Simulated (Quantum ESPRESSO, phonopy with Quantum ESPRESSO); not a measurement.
# SiC (Moissanite 3C): linear response and finite displacements

Aim: phonons of SiC (Moissanite 3C) by perturbation theory and by displaced supercells.

Program: Quantum ESPRESSO 7.5. Level of theory: DFT LDA, scalar-relativistic, plane waves, PseudoDojo norm-conserving pseudopotentials. Results are calculated unless marked as measured.

The experiments to compare with:

“On melting of silicon carbide under pressure” (2012, arxiv:1210.3244) quotes from earlier work for SiC, 3C polytype (zincblende) (single crystals from silicon oxide and carbon black reaction at 2800 K, annealed in air): lattice constant a (a of cubic 3C-SiC starting crystals) 4.357 Å [Starting-material characterisation; no method, uncertainty or temperature given].

For SiC, 3C (beta, cubic zinc blende) (literature average; scatter up to 0.2), “Infrared properties of SiC particles” (1999, arxiv:astro-ph/9903031) quotes earlier work: ε∞ (high-frequency dielectric constant) 6.49 [average of published experimental values; polytype label garbled in the row, 3C inferred …].

For SiC, beta-SiC (3C, zinc blende) (near-stoichiometric polycrystalline SiC fibers (Hi-S, SA, Sylramic; C/Si below 1.1), cross sections, 300 K), “Non-Destructive Mechanical Characterization of Sic Fibers by Raman Spectroscopy” (2007, arxiv:cond-mat/0701342) gives, by micro-Raman backscattering, 514.5 nm: Raman mode (TO at Gamma (degenerate TO1/TO2), approximate peak position) about 796 cm⁻¹ [polymer-derived SiC fibers with excess carbon and stacking disorder; satellite line near …].

“Optical properties of silicon carbide for astrophysical applications I. New laboratory infrared reflectance spectra and optical constants” (2008, arxiv:0803.1210) reports for SiC, 3C (zinc blende), by FTIR reflectance, classical dispersion analysis (high-purity CVD 3C-SiC wafer, 292 K): infrared mode (TO at Gamma) about 797.5 cm⁻¹ [TO position from reflectance band and dispersion fit; imperfect surface polish].

### 1. Starting point

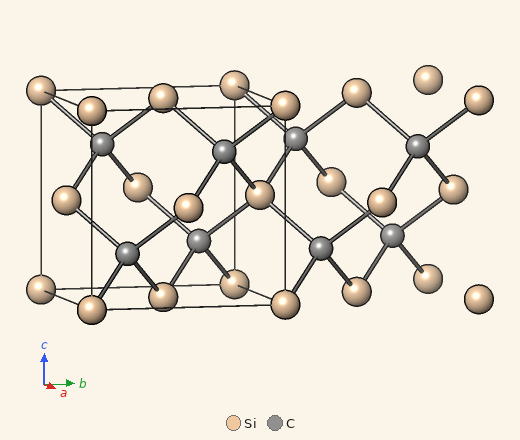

Start, viewed slightly off an axis; silicon light orange, carbon grey. 1×2×1 cells are drawn. This picture shows the conventional cell, with its axes. Bonds to atoms that aren't drawn are left out. Some periodic images of atoms are drawn too.

### 2. A first look

Before anything dear is run, a loose run with smearing shows whether this is a metal and how far the cell is from rest.

Contents of probe.in:

```
&control
   calculation = 'scf'
   prefix = 'x'
   outdir = './tmp'
   pseudo_dir = './pseudo'
   tprnfor = .true.
   tstress = .true.
   verbosity = 'high'
/
&system
   ibrav = 0
   nat = 2
   ntyp = 2
   ecutwfc = 82.0
   occupations = 'smearing'
   smearing = 'gaussian'
   degauss = 0.01
/
&electrons
   conv_thr = 1.0d-07
   mixing_beta = 0.7
   electron_maxstep = 100
/
ATOMIC_SPECIES
 Si     28.0850  Si.upf
 C      12.0110  C.upf
CELL_PARAMETERS angstrom
    -2.179000000    0.000000000    2.179000000
     0.000000000    2.179000000    2.179000000
    -2.179000000    2.179000000    0.000000000
ATOMIC_POSITIONS crystal
 Si     0.000000000   0.000000000   0.000000000
 C      0.250000000   0.250000000   0.250000000
K_POINTS automatic
 8 8 8 0 0 0
```

Run with:

```sh
$ OMP_NUM_THREADS=1 mpirun -n 4 pw.x -nk 4 -in probe.in > probe.out
```

The program printed:

```text
[banners, grids, parts of the stress and lines that vanish by symmetry left out]
Program PWSCF v.7.5
     Message from routine setup:
     using ibrav=0 with symmetry is DISCOURAGED, use correct ibrav instead
[...]
kinetic-energy cutoff     =      82.0000  Ry
     charge density cutoff     =     328.0000  Ry
     scf convergence threshold =      1.0E-07
[...]
Exchange-correlation= SLA  PW   NOGX NOGC
                           (   1   4   0   0   0   0   0)
[...]
24 Sym. Ops. (no inversion) found
[...]
(     0          1          0      )
                  (     0          0          1      )
[...]
(  0.0000000  1.0000000  0.0000000 )
                  ( -0.0000000 -0.0000000  1.0000000 )
[...]
(     1          0         -1      )
                  (     0          0         -1      )
[...]
(  0.0000000  1.0000000  0.0000000 )
[...]
(    -1          0          1      )
                  (    -1          0          0      )
[...]
( -0.0000000 -0.0000000  1.0000000 )
                  (  0.0000000 -1.0000000 -0.0000000 )
[...]
number of k points=    29  Gaussian smearing, width (Ry)=  0.0100
[...]
End of self-consistent calculation
[...]
the Fermi energy is     9.9920 ev
!    total energy              =     -20.63318244 Ry
[...]
convergence has been achieved in   8 iterations
[...]
atom    1 type  1   force =     0.00000000    0.00000000    0.00000000
     atom    2 type  2   force =     0.00000000    0.00000000   -0.00000000
[...]
Total force =     0.000000     Total SCF correction =     0.000000
[...]
total   stress  (Ry/bohr**3)                   (kbar)     P=      -49.53
[...]
XML data file, charge density, pseudopotentials, collected wavefunctions

   JOB DONE.
```

The job ended after 2.7 s (4 MPI ranks of Arm Neoverse V1, shared host).

This step gave:

- volume per atom: 10.35 Å³
- pressure: -4.953 GPa
- gap on the k-mesh: 1.328 eV

A gap of 1.3 eV opens on this mesh, so the crystal is taken as an insulator; the start stands at -5.0 GPa.

### 3. Relaxation

The relaxation runs at a cutoff a fifth above that of the response, since stress converges more slowly with the basis than frequencies do. Forces and stress are brought to rest with tight thresholds.

Contents of relax.in:

```
&control
   calculation = 'vc-relax'
   prefix = 'x'
   outdir = './tmp'
   pseudo_dir = './pseudo'
   tprnfor = .true.
   tstress = .true.
   forc_conv_thr = 2.0d-05
   etot_conv_thr = 1.0d-07
   nstep = 40
/
&system
   ibrav = 0
   nat = 2
   ntyp = 2
   ecutwfc = 98
   occupations = 'fixed'
   nbnd = 6
/
&electrons
   conv_thr = 1.0d-11
   mixing_beta = 0.7
   electron_maxstep = 100
/
&ions
/
&cell
   press_conv_thr = 0.2
/
ATOMIC_SPECIES
 Si     28.0850  Si.upf
 C      12.0110  C.upf
CELL_PARAMETERS angstrom
    -2.179000000    0.000000000    2.179000000
     0.000000000    2.179000000    2.179000000
    -2.179000000    2.179000000    0.000000000
ATOMIC_POSITIONS crystal
 Si     0.000000000   0.000000000   0.000000000
 C      0.250000000   0.250000000   0.250000000
K_POINTS automatic
 10 10 10 0 0 0
```

Run with:

```sh
$ OMP_NUM_THREADS=1 mpirun -n 4 pw.x -nk 4 -in relax.in > relax.out
```

The program printed:

```text
[banners, grids, parts of the stress and lines that vanish by symmetry left out]
[banner, memory and clock lines left out]
Program PWSCF v.7.5

[...]
kinetic-energy cutoff     =      98.0000  Ry
     charge density cutoff     =     392.0000  Ry
     scf convergence threshold =      1.0E-11
[...]
energy convergence thresh.=      1.0E-07
     force convergence thresh. =      2.0E-05
     press convergence thresh. =      2.0E-01
     Exchange-correlation= SLA  PW   NOGX NOGC
                           (   1   4   0   0   0   0   0)
[...]
24 Sym. Ops. (no inversion) found
[...]
number of k points=    47
[...]
End of self-consistent calculation
[...]
highest occupied, lowest unoccupied level (ev):     9.2524   10.5812
!    total energy              =     -20.63330537 Ry
[...]
convergence has been achieved in  16 iterations
[...]
atom    1 type  1   force =     0.00000000    0.00000000   -0.00000000
     atom    2 type  2   force =     0.00000000    0.00000000    0.00000000
     Total force =     0.000000     Total SCF correction =     0.000000
[...]
total   stress  (Ry/bohr**3)                   (kbar)     P=      -48.93
[...]
number of bfgs steps    =   0
[...]
CELL_PARAMETERS (angstrom)
[...]
ATOMIC_POSITIONS (crystal)
Si              -0.0000000000       -0.0000000000        0.0000000000
C                0.2500000000        0.2500000000        0.2500000000
[...]
New effective cutoffs (rho, wfc):  397.75   99.64
[...]
End of self-consistent calculation
[...]
highest occupied, lowest unoccupied level (ev):     9.5684   10.8769
!    total energy              =     -20.63382119 Ry
[...]
convergence has been achieved in  10 iterations
[...]
atom    1 type  1   force =     0.00000000    0.00000000   -0.00000000
     atom    2 type  2   force =    -0.00000000   -0.00000000    0.00000000
     Total force =     0.000000     Total SCF correction =     0.000000
[...]
total   stress  (Ry/bohr**3)                   (kbar)     P=        6.12
[...]
number of bfgs steps    =   1
[...]
CELL_PARAMETERS (angstrom)
[...]
ATOMIC_POSITIONS (crystal)
Si              -0.0000000000       -0.0000000000        0.0000000000
C                0.2500000000        0.2500000000        0.2500000000
[...]
New effective cutoffs (rho, wfc):  397.02   99.46
[...]
End of self-consistent calculation
[...]
highest occupied, lowest unoccupied level (ev):     9.5334   10.8441
!    total energy              =     -20.63382872 Ry
[...]
convergence has been achieved in  10 iterations
[...]
atom    1 type  1   force =     0.00000000    0.00000000    0.00000000
     atom    2 type  2   force =     0.00000000    0.00000000    0.00000000
     Total force =     0.000000     Total SCF correction =     0.000000
[...]
total   stress  (Ry/bohr**3)                   (kbar)     P=       -0.20
[...]
number of bfgs steps    =   2
[...]
small trust_radius: resetting bfgs history
[...]
CELL_PARAMETERS (angstrom)
[...]
ATOMIC_POSITIONS (crystal)
Si              -0.0000000000       -0.0000000000        0.0000000000
C                0.2500000000        0.2500000000        0.2500000000
[...]
New effective cutoffs (rho, wfc):  397.05   99.47
[...]
End of self-consistent calculation
[...]
highest occupied, lowest unoccupied level (ev):     9.5347   10.8453
!    total energy              =     -20.63382873 Ry
[...]
convergence has been achieved in   7 iterations
[...]
atom    1 type  1   force =    -0.00000000    0.00000000    0.00000000
     atom    2 type  2   force =     0.00000000   -0.00000000   -0.00000000
     Total force =     0.000000     Total SCF correction =     0.000000
[...]
total   stress  (Ry/bohr**3)                   (kbar)     P=        0.03
[...]
bfgs converged in   4 scf cycles and   3 bfgs steps
[...]
End of BFGS Geometry Optimization
     Final enthalpy           =     -20.6338287306 Ry
     File ./tmp/x.bfgs deleted, as requested
[...]
CELL_PARAMETERS (angstrom)
[...]
ATOMIC_POSITIONS (crystal)
Si              -0.0000000000       -0.0000000000        0.0000000000
C                0.2500000000        0.2500000000        0.2500000000
[...]
Final scf calculation at the relaxed structure.
[...]
kinetic-energy cutoff     =      98.0000  Ry
     charge density cutoff     =     392.0000  Ry
     scf convergence threshold =      1.0E-13
[...]
press convergence thresh. =      2.0E-01
     Exchange-correlation= SLA  PW   NOGX NOGC
                           (   1   4   0   0   0   0   0)
[...]
24 Sym. Ops. (no inversion) found
[...]
number of k points=    47
[...]
c_bands:  1 eigenvalues not converged
     c_bands:  1 eigenvalues not converged
     c_bands:  1 eigenvalues not converged
[...]
End of self-consistent calculation
[...]
highest occupied, lowest unoccupied level (ev):     9.5347   10.8453
!    total energy              =     -20.63382830 Ry
[...]
convergence has been achieved in  16 iterations
[...]
atom    1 type  1   force =     0.00000000    0.00000000    0.00000000
     atom    2 type  2   force =    -0.00000000   -0.00000000   -0.00000000
     Total force =     0.000000     Total SCF correction =     0.000000
[...]
total   stress  (Ry/bohr**3)                   (kbar)     P=        0.04
[...]
XML data file, charge density, pseudopotentials, collected wavefunctions
```

Wall time 22 s (4 MPI ranks).

The steps of the relaxation:

| step | energy less that of the first step (eV) | largest force (eV/Å) | pressure (GPa) | volume (Å³) |
| --- | --- | --- | --- | --- |
| 1 | 0.0000 | 0.0000 | -4.89 | 20.69 |
| 2 | -0.0070 | 0.0000 | 0.61 | 20.18 |
| 3 | -0.0071 | 0.0000 | -0.02 | 20.24 |
| 4 | -0.0071 | 0.0000 | 0.00 | 20.23 |
| 5 | -0.0071 | 0.0000 | 0.00 | 20.23 |

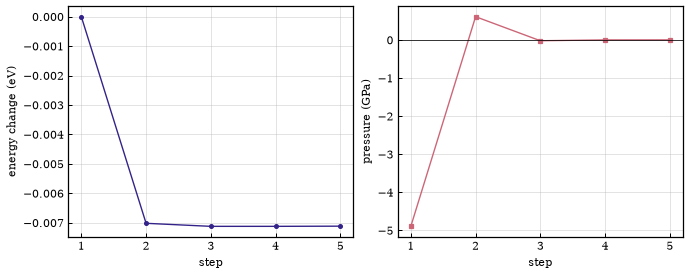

Energy and pressure along the relaxation.

| conventional cell, symmetrised | before | after | change |
| --- | --- | --- | --- |
| a (Å) | 4.358 | 4.326 | -0.7 % |
| b (Å) | 4.358 | 4.326 | -0.7 % |
| c (Å) | 4.358 | 4.326 | -0.7 % |
| volume (Å³/atom) | 10.35 | 10.12 | -2.2 % |

The relaxed structure:

```
CELL_PARAMETERS angstrom
-2.16279 0.00000 2.16279
0.00000 2.16279 2.16279
-2.16279 2.16279 0.00000
ATOMIC_POSITIONS crystal
Si 0.00000 0.00000 0.00000
C 0.25000 0.25000 0.25000
```

The last row of the table of steps is pw.x's closing run on a basis chosen anew for the final cell, so its energy can jump.

Numbers from this step:

| Property | Result |
| --- | --- |
| volume per atom | 10.12 Å³ |
| pressure | 0.004 GPa |
| gap on the k-mesh | 1.311 eV |

The volume changes by -2.2 % from the cell with which this run began.

### 4. Ground state

Perturbation theory inherits every error of the wavefunctions, so the threshold is set near the limit of the arithmetic. With a gap, occupations are fixed, which also allows the response to an electric field.

Contents of scf.in:

```
&control
   calculation = 'scf'
   prefix = 'x'
   outdir = './tmp'
   pseudo_dir = './pseudo'
   tprnfor = .true.
   tstress = .true.
/
&system
   ibrav = 0
   nat = 2
   ntyp = 2
   ecutwfc = 82.0
   occupations = 'fixed'
   nbnd = 6
/
&electrons
   conv_thr = 1.0d-12
   mixing_beta = 0.7
   electron_maxstep = 100
/
ATOMIC_SPECIES
 Si     28.0850  Si.upf
 C      12.0110  C.upf
CELL_PARAMETERS angstrom
    -2.162793328    0.000000000    2.162793328
     0.000000000    2.162793328    2.162793328
    -2.162793328    2.162793328    0.000000000
ATOMIC_POSITIONS crystal
 Si     0.000000000   0.000000000   0.000000000
 C      0.250000000   0.250000000   0.250000000
K_POINTS automatic
 10 10 10 0 0 0
```

Run with:

```sh
$ OMP_NUM_THREADS=1 mpirun -n 4 pw.x -nk 4 -in scf.in > scf.out
```

The program printed:

```text
[banners, grids, parts of the stress and lines that vanish by symmetry left out]
[banner, memory and clock lines left out]
Program PWSCF v.7.5

[...]
kinetic-energy cutoff     =      82.0000  Ry
     charge density cutoff     =     328.0000  Ry
     scf convergence threshold =      1.0E-12
[...]
Exchange-correlation= SLA  PW   NOGX NOGC
                           (   1   4   0   0   0   0   0)
[...]
24 Sym. Ops. (no inversion) found
[...]
number of k points=    47
[...]
End of self-consistent calculation
[...]
highest occupied, lowest unoccupied level (ev):     9.5348   10.8453
!    total energy              =     -20.63378358 Ry
[...]
convergence has been achieved in  18 iterations
[...]
atom    1 type  1   force =    -0.00000000   -0.00000000    0.00000000
     atom    2 type  2   force =     0.00000000    0.00000000   -0.00000000
     Total force =     0.000000     Total SCF correction =     0.000000
[...]
total   stress  (Ry/bohr**3)                   (kbar)     P=       -0.69
[...]
XML data file, charge density, pseudopotentials, collected wavefunctions
```

Wall time 5.5 s (4 MPI ranks).

This step gave:

```yaml
pressure: -0.06900 GPa
gap_on_the_k_mesh: 1.310 eV
```

The cell stands at -0.069 GPa, close enough for phonons.

[end of part 1 of 4]

[Host names and launcher messages were left out of these logs when they were recorded.]

[Logs are printed without paths, hosts, clocks, repeated set-up lines and the standing remarks that a program may print on its own settings, such as how far it seeks lower states.]

[Hosts, paths, dates, database ids (printed as entryN), source tags and the programs' standing remarks are cut or masked in the printed files.]
